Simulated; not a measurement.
**What other settings do to the phonons of As (Pm-3m, 1 atom in the cell)**

Wanted: the effect of changed and faulty phonon settings on As (Pm-3m, 1 atom in the cell).

Method: DFT PBEsol, scalar-relativistic, plane waves, PAW.

This is not the structure that As takes at ambient pressure and room temperature (space group No. 166); it is a model or a phase of other conditions.

### 1. Starting point

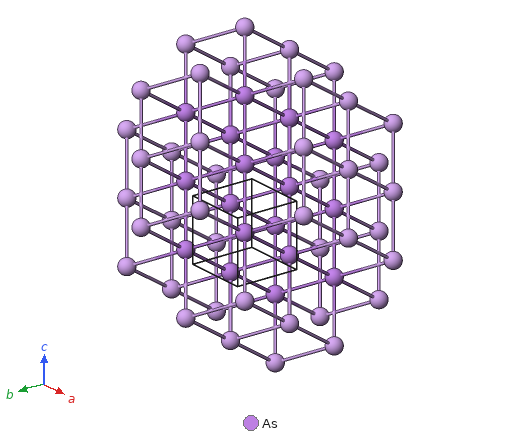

The cell as given, from a free direction (arsenic purple). 3×2×3 cells are drawn. Some periodic images of atoms are drawn too.

### 2. Phonons on a q mesh

The cell comes from relaxations at this level that are not shown. Stability and thermal properties need the whole zone. Linear response on a 4×4×4 q mesh gives force constants as far as a supercell of that size would.

File input.yaml:

```yaml
crystal:
  lattice:
    - [2.6885784294, 0.0, 0.0]
    - [0.0, 2.6885784294, 0.0]
    - [0.0, 0.0, 2.6885784294]
  atoms:
    - { symbol: As, position: [0.5, 0.5, 0.5] }
kpoints:
  mp_grid: { grid: [16, 16, 16] }
hamiltonian:
  xc: pbesol
scf:
  occupations: { method: methfessel_paxton, width: 0.15 }
output:
  eigenvalues: true
phonons:
  method: dfpt
  qmesh: [4, 4, 4]
  temperatures: { t_max: 1000, t_step: 50 }
  qpath:
    path:
      - [[0.0, 0.0, 0.0], [0.0, 0.5, 0.0], [0.5, 0.5, 0.0], [0.0, 0.0, 0.0], [0.5, 0.5, 0.5], [0.0, 0.5, 0.0]]
      - [[0.5, 0.5, 0.5], [0.5, 0.5, 0.0]]
    npoints: 10
```

Launch:

```sh
dft run input.yaml --threads 4 --pin off --max-ram 7168MiB --backend cpu --events-out ev --progress --plain --runs-dir out
```

Numbers of over 12 decimals in the logs are rounded to 6 here.

Output:

```text
Engine: dft, aarch64-unknown-linux-gnu
Pseudopotentials: kind: paw
Pseudopotential: As, paw, valence charge 15, recommended cutoff 420 eV (normal), As.paw
Functional definition: PBEsol
  exchange = pbesol_x
  correlation = pbesol_c
Crystal: 1 atoms, lattice volume = 19.434 Å³
Basis set: ecut = 420 eV, 389 PW (Γ), exchange–correlation on 36×36×36 points (8 copies of the dense FFT grid, shifted against one another)
Bands: 12, of which v1, the nominal top of the filled ones, is band 8 counted from 1 (7 counted from 0)
Symmetry: 48 space group operations
k-points: 165 of 4096
Non-local potential: As, projectors of the file, l = 0: 2, l = 1: 2, l = 2: 3, l = 3: 1
PAW form: soft (Blöchl's): semilocal exchange-correlation on the pseudo side does not see the compensation charge
PAW frozen core: As, regenerated for the run's functional, and the local potential with it (the file was generated under x = pbe(κ = 0.804, μ = 0.219515), c = pbe(β = 0.066725))
PAW one-centre angular grid: As, 590 points (default); XC on 64 Gauss nodes
Initial density: superposition of atomic densities (neutral atoms: chi_scale 0, normalization atom), corrected by the library's trained network
Initial wavefunctions: pseudopotential atomic-orbital guess
Functional: x = pbesol(κ = 0.804, μ = 0.123457), c = pbesol(β = 0.046)
SCF iter   1: F=—  HF=-4812.946414 eV  |F-HF|=—  |Δ(HF+E_count)|=         —  Δρ=9.83e-4  dr2=6.79e-5  ethr=1.77e-3  ⟨swp⟩=5.1  Hψ=11785  notcnv=0
preconditioner: auto → none  [insulator: Δε(μ)=0.160 eV  Ē_g=15.172 eV  σ=0.150 eV  W_gap=0.61  n_scr=6 (ndim 8)  ℏωp=18.8 eV  f_vac=0.001  D(μ)=0.17/eV (n_scr^D=0)  ε∞_Penn≈2.5]
SCF iter   2: F=—  HF=-4812.946098 eV  |F-HF|=—  |Δ(HF+E_count)|=   3.16e-4  S|Δr|=    0.00e0  Δρ=4.51e-4  dr2=1.67e-5  ethr=4.53e-7  ⟨swp⟩=2.0  Hψ=4541  notcnv=0
SCF iter   3: F=—  HF=-4812.946117 eV  |F-HF|=—  |Δ(HF+E_count)|=   1.89e-5  S|Δr|=    0.00e0  Δρ=1.77e-4  dr2=2.76e-6  ethr=1.11e-7  ⟨swp⟩=2.1  Hψ=3083  notcnv=0
SCF iter   4: F=—  HF=-4812.946121 eV  |F-HF|=—  |Δ(HF+E_count)|=   3.44e-6  S|Δr|=    0.00e0  Δρ=2.45e-5  dr2=1.51e-7  ethr=1.84e-8  ⟨swp⟩=2.2  Hψ=2998  notcnv=0
SCF iter   5: F=—  HF=-4812.946120 eV  |F-HF|=—  |Δ(HF+E_count)|=   1.25e-7  S|Δr|=    0.00e0  Δρ=8.23e-6  dr2=1.60e-8  ethr=1.01e-9  ⟨swp⟩=2.0  Hψ=3131  notcnv=0
SCF iter   6: F=—  HF=-4812.946120 eV  |F-HF|=—  |Δ(HF+E_count)|=   1.66e-8  S|Δr|=    0.00e0  Δρ=4.24e-7  dr2=2.47e-11  ethr=1.07e-10  ⟨swp⟩=2.0  Hψ=3153  notcnv=0
SCF iter   7: F=-4812.946120 eV  HF=-4812.946120 eV  |F-HF|=0.00e0  |Δ(HF+E_count)|=  1.55e-11  S|Δr|=    0.00e0  Δρ=3.67e-8  dr2=3.01e-13  ethr=1.00e-12  ⟨swp⟩=5.8  Hψ=7609  notcnv=0
SCF 1 converged in 7 iterations: F = -4812.946120 eV  dr2 = 3.01e-13
  greatest PAW one-centre occupation: 0.999 electrons in one spin orbital (limit 2), on the As atom at site 0 (counted from 0), in its partial waves of l = 2
NSCF: frozen V_eff on 165 k-points
NSCF: frozen V_eff on 405 k-points
DFPT response loops at q = (0, 0, 0) (fractional): preconditioner auto → Kerker (q_TF=auto, 2.613 Å⁻¹) (partly filled bands, converged f_vac=0.000); β = 1.00, the filter's whole step (`scf.mixing.beta` (0.50) is not read by the response loops under this deck's `scf.mixing.preconditioner`; to damp them name `kerker` or `kerker_dos`, under which they read `scf.mixing.beta`, and type it under 1.00, their step now; both keys bind the ground state too); Broyden in place of MSR1
NSCF: frozen V_eff on 2592 k-points
DFPT response loops at q = (0, 0, 0.25) (fractional): mixed as the last ones told, above
NSCF: frozen V_eff on 1458 k-points
DFPT response loops at q = (0, 0, -0.5) (fractional): mixed as the last ones told, above
NSCF: frozen V_eff on 4608 k-points
DFPT response loops at q = (0, 0.25, 0.25) (fractional): mixed as the last ones told, above
NSCF: frozen V_eff on 2592 k-points
DFPT response loops at q = (0, 0.25, -0.5) (fractional): mixed as the last ones told, above
NSCF: frozen V_eff on 1458 k-points
DFPT response loops at q = (0, -0.5, -0.5) (fractional): mixed as the last ones told, above
NSCF: frozen V_eff on 4352 k-points
DFPT response loops at q = (0.25, 0.25, 0.25) (fractional): mixed as the last ones told, above
NSCF: frozen V_eff on 4608 k-points
DFPT response loops at q = (0.25, 0.25, -0.5) (fractional): mixed as the last ones told, above
NSCF: frozen V_eff on 2592 k-points
DFPT response loops at q = (0.25, -0.5, -0.5) (fractional): mixed as the last ones told, above
NSCF: frozen V_eff on 810 k-points
DFPT response loops at q = (-0.5, -0.5, -0.5) (fractional): mixed as the last ones told, above
SCF converged after 7 iterations
Stability not checked: this state was not tested for a lower state beside it, because cold or Methfessel-Paxton smearing, or corrected tetrahedra, fill the levels in a way that the test cannot read (fill_not_monotonic; see scf.lower_state_search)
Free energy (F): -4812.946120 eV
Harris-Foulkes:  -4812.946120 eV  (|F-HF|=0.00e0)
Internal energy: -4812.947028 eV  (E = F + TS)
E sigma→0 (E₀):  -4812.946347 eV
Entropy (-TS):   0.000908 eV (0.908 meV/atom)
Fermi energy:    11.856250 eV
--- Per-component energies (eV) ---
  E_band       = -213.064885
  E_kinetic    = 102.990019
  E_local      = -1535.095338  (includes V_loc(G=0)·N_el)
  E_nonlocal   = -668.254467
  E_hartree    = 867.633275
  E_xc         = -78.986853
  E_vxc        = -79.606447  (∫ρ·V_xc dr)
  E_paw        = -1792.631688  (= ΣΔE_a)
  E_vpaw       = 231.634820  (= ΣTr[D̂ρ^β])
  E_aug_tail   = 0.000007  (compensation charges beyond the density's cutoff)
  E_ewald      = -1709.568412
  E_core_change = 0.966429  (= ΣΔE_core)
  E_smearing   = 0.000908  (= −TS)
  E_closure    = -0.000000  (closes the sum)
  Σ components = -4812.946120   (vs F -4812.946120, Δ=0.00e0)
--- Band table (eV; the first three rows and the last of 165) ---
  k-point 0: bands = [... 4 lower, -24.0740, -3.2947, 16.0585, 16.0585, 16.0585, 20.4689, 20.4689, 22.3987]
  k-point 1: bands = [... 4 lower, -24.0739, -3.2212, 15.0579, 16.1237, 16.1237, 20.5360, 21.2061, 22.8651]
  k-point 2: bands = [... 4 lower, -24.0737, -3.0024, 13.1878, 16.3157, 16.3157, 20.7357, 21.8974, 24.6385]
  k-point 164: bands = [... 4 lower, -24.0297, 7.0265, 10.0060, 10.0060, 10.0060, 17.7550, 17.7550, 17.7550]
--- Phonons (Γ-DFPT): 1 representative perturbation + reference (Σ response iterations 3) ---
  ASR residual: 6.688e-6 → 0.000e0 eV/Å²; symmetrization residual: 4.487e-11 eV/Å²
  ASR residual per site (eV/Å²): 6.69e-6
  Γ frequencies (cm⁻¹): 0.00 0.00 0.00
--- Phonons (arbitrary-q DFPT): 10 irreducible q on the 4×4×4 mesh ---
  q = [0.0000, 0.0000, 0.0000] (star 1, of the zone-centre solve; hermiticity 0.00e0, symmetrization 6.71e-6): 0.00 0.00 0.00
  q = [0.0000, 0.0000, 0.2500] (star 6, 2 solved perturbations in 2016 linear systems a pass and spin channel, the states on 1296 of 4096 k-point pairs; hermiticity 2.35e-13, symmetrization 1.44e-12): 57.23 57.23 139.06
  q = [0.0000, 0.0000, -0.5000] (star 3, 2 solved perturbations in 1134 linear systems a pass and spin channel, the states on 729 of 4096 k-point pairs; hermiticity 8.71e-14, symmetrization 3.69e-12): 65.29 65.29 152.87
  q = [0.0000, 0.2500, 0.2500] (star 12, 2 solved perturbations in 3528 linear systems a pass and spin channel, the states on 2304 of 4096 k-point pairs; hermiticity 6.52e-14, symmetrization 2.42e-13): 80.29 132.04 164.13
  q = [0.0000, 0.2500, -0.5000] (star 12, 3 solved perturbations on 1296 of 4096 k-point pairs; hermiticity 1.94e-13, symmetrization 1.36e-13): 81.17 87.36 155.18
  q = [0.0000, -0.5000, -0.5000] (star 3, 2 solved perturbations in 1134 linear systems a pass and spin channel, the states on 729 of 4096 k-point pairs; hermiticity 3.02e-13, symmetrization 3.89e-13): 93.35 97.72 97.72
  q = [0.2500, 0.2500, 0.2500] (star 8, 1 solved perturbation on 2176 of 4096 k-point pairs; hermiticity 2.03e-13, symmetrization 4.05e-12): 152.88 152.88 192.17
  q = [0.2500, 0.2500, -0.5000] (star 12, 2 solved perturbations in 3528 linear systems a pass and spin channel, the states on 2304 of 4096 k-point pairs; hermiticity 2.01e-14, symmetrization 3.44e-13): -48.74 156.41 178.60
  q = [0.2500, -0.5000, -0.5000] (star 6, 2 solved perturbations in 2016 linear systems a pass and spin channel, the states on 1296 of 4096 k-point pairs; hermiticity 1.66e-13, symmetrization 3.05e-13): -51.10 -51.10 164.48
  q = [-0.5000, -0.5000, -0.5000] (star 1, 1 solved perturbation on 405 of 4096 k-point pairs; hermiticity 1.36e-13, symmetrization 9.75e-13): -195.58 -195.58 -195.58
  sum rule: each row above includes the acoustic sum rule's correction from the zone centre's row sums; it moved no ω² by more than (0.16 cm⁻¹)²
  mesh force constants: q→R imaginary residual 0.00e0; ASR residual 6.688e-6 → 0.000e0 eV/Å²; symmetrization residual 5.329e-15 eV/Å²
  interpolated dispersion: 62 rows × 3 modes
  density of states and harmonic sums: on the 24×24×24 q-mesh, interpolated from the force constants of a 4×4×4 supercell (no non-analytic term)
  largest difference from the sums on the solved wave vectors: F 5.52e-2 eV, S 8.04e-5 and C_V 2.53e-5 eV/K
  zero-point energy: 0.021097 eV/cell   skipped modes (ω ≤ 0): 113, of them read as no rigid motion or as one in doubt: 110 (1.769e-1 modes/cell left out, lowest -195.58 cm⁻¹)   left out of the sums: 5.90e-2 of the cell's modes: C_V's classical limit lies that fraction below 3 k_B per atom; for a crystal, a wire or a layer, F and S can be off by more, and a phonons.interpolated_qmesh denser along its periods is the remedy for the sampling
```

Wall time 94 s (4 threads of Arm Neoverse V1, shared host); peak memory 1.4 GiB.

This step gave:

```yaml
volume_per_atom: 19.43 Å³
gap_on_the_k_mesh: 0 eV
sum_rule_residual_before_enforcement: 6.69e-6 eV/Å²
lowest_frequency_on_the_path: -195.6 cm⁻¹
highest_frequency_on_the_path_or_at_a_solved_wavevector: 192.2 cm⁻¹
lowest_mode_on_the_q_mesh_acoustic_modes_at_gamma_apart: -195.6 cm⁻¹
```

Frequencies (cm⁻¹) solved at each irreducible wavevector; negative means imaginary. Frequencies by wavevector, by row:

| q in reciprocal lattice units | star | mode 1 | mode 2 | mode 3 |
| --- | --- | --- | --- | --- |
| 0 0 0 | 1 | 0 | 0 | 0 |
| 0 0 0.25 | 6 | 57.2 | 57.2 | 139.1 |
| 0 0 -0.5 | 3 | 65.3 | 65.3 | 152.9 |
| 0 0.25 0.25 | 12 | 80.3 | 132 | 164.1 |
| 0 0.25 -0.5 | 12 | 81.2 | 87.4 | 155.2 |
| 0 -0.5 -0.5 | 3 | 93.3 | 97.7 | 97.7 |
| 0.25 0.25 0.25 | 8 | 152.9 | 152.9 | 192.2 |
| 0.25 0.25 -0.5 | 12 | -48.7 | 156.4 | 178.6 |
| 0.25 -0.5 -0.5 | 6 | -51.1 | -51.1 | 164.5 |
| -0.5 -0.5 -0.5 | 1 | -195.6 | -195.6 | -195.6 |

Symmetry leaves 10 wavevectors to solve. The lowest mode among them, the acoustic zeros apart, lies at q = (-0.5, -0.5, -0.5) and is imaginary, 195.6i cm⁻¹, so the energy falls along it.

### 3. Test: a smaller cell

The change under test: a smaller cell. A smaller cell should stiffen most modes. Against the base run the input also has a 2×2×2 q mesh and a cap on SCF iterations.

input.yaml, as its differences from that of step 2:

```diff
@@ -2,5 +2,5 @@
   lattice:
-    - [2.6885784294, 0.0, 0.0]
-    - [0.0, 2.6885784294, 0.0]
-    - [0.0, 0.0, 2.6885784294]
+    - [2.554149508, 0.0, 0.0]
+    - [0.0, 2.554149508, 0.0]
+    - [0.0, 0.0, 2.554149508]
   atoms:
@@ -13,2 +13,3 @@
   occupations: { method: methfessel_paxton, width: 0.15 }
+  max_iter: 100
 output:
@@ -17,3 +18,3 @@
   method: dfpt
-  qmesh: [4, 4, 4]
+  qmesh: [2, 2, 2]
   temperatures: { t_max: 1000, t_step: 50 }
```

Output:

```text
[...]
Crystal: 1 atoms, lattice volume = 16.662 Å³
Basis set: ecut = 420 eV, 341 PW (Γ), exchange–correlation on 36×36×36 points (8 copies of the dense FFT grid, shifted against one another)
Bands: 12, of which v1, the nominal top of the filled ones, is band 8 counted from 1 (7 counted from 0)
Symmetry: 48 space group operations
k-points: 165 of 4096
[...]
SCF iter   1: F=—  HF=-4812.799700 eV  |F-HF|=—  |Δ(HF+E_count)|=         —  Δρ=1.15e-3  dr2=7.17e-5  ethr=1.77e-3  ⟨swp⟩=5.1  Hψ=11646  notcnv=0
[...]
SCF iter   9: F=-4812.799476 eV  HF=-4812.799476 eV  |F-HF|=4.55e-12  |Δ(HF+E_count)|=  1.48e-10  S|Δr|=    0.00e0  Δρ=8.21e-8  dr2=8.78e-13  ethr=1.00e-12  ⟨swp⟩=4.0  Hψ=9125  notcnv=0
SCF 1 converged in 9 iterations: F = -4812.799476 eV  dr2 = 8.78e-13
[...]
NSCF: frozen V_eff on 165 k-points
[...]
SCF converged after 9 iterations
[...]
Free energy (F): -4812.799476 eV
[...]
Internal energy: -4812.799104 eV  (E = F + TS)
E sigma→0 (E₀):  -4812.799383 eV
Entropy (-TS):   -0.000373 eV (-0.373 meV/atom)
Fermi energy:    14.918493 eV
[...]
--- Band table (eV; the first three rows and the last of 165) ---
  k-point 0: bands = [... 4 lower, -21.3426, -1.9663, 19.5473, 19.5473, 19.5473, 23.5217, 23.5217, 26.7095]
  k-point 1: bands = [... 4 lower, -21.3424, -1.8816, 18.3025, 19.6258, 19.6258, 23.5965, 24.5156, 27.1796]
  k-point 2: bands = [... 4 lower, -21.3420, -1.6284, 16.1256, 19.8580, 19.8580, 23.8196, 25.5801, 28.9359]
  k-point 164: bands = [... 4 lower, -21.2742, 11.1713, 12.5727, 12.5727, 12.5727, 20.3519, 20.3519, 20.3519]
[...]
ASR residual: 3.766e-5 → 0.000e0 eV/Å²; symmetrization residual: 2.668e-11 eV/Å²
  ASR residual per site (eV/Å²): 3.77e-5
  Γ frequencies (cm⁻¹): 0.00 0.00 0.00
--- Phonons (arbitrary-q DFPT): 4 irreducible q on the 2×2×2 mesh ---
[...]
interpolated dispersion: 62 rows × 3 modes
[...]
zero-point energy: 0.023116 eV/cell   skipped modes (ω ≤ 0): 3   left out of the sums: 7.23e-5 of the cell's modes: C_V's classical limit lies that fraction below 3 k_B per atom; for a crystal, a wire or a layer, F and S can be off by more, and a phonons.interpolated_qmesh denser along its periods is the remedy for the sampling
```

The job ended after 16 s (4 threads; peak memory 0.64 GiB).

The run finished. A setting was moved off its sound value on purpose, so it serves as a test and not as the result.

The fault put into the input: a cell 5 % too short on each side.

[end of part 1 of 2]

[Logs are printed without paths, hosts, clocks, repeated set-up lines and the standing remarks that a program may print on its own settings, such as how far it seeks lower states.]

[Hosts, paths, dates, database ids (printed as entryN), source tags and the programs' standing remarks are cut or masked in the printed files.]
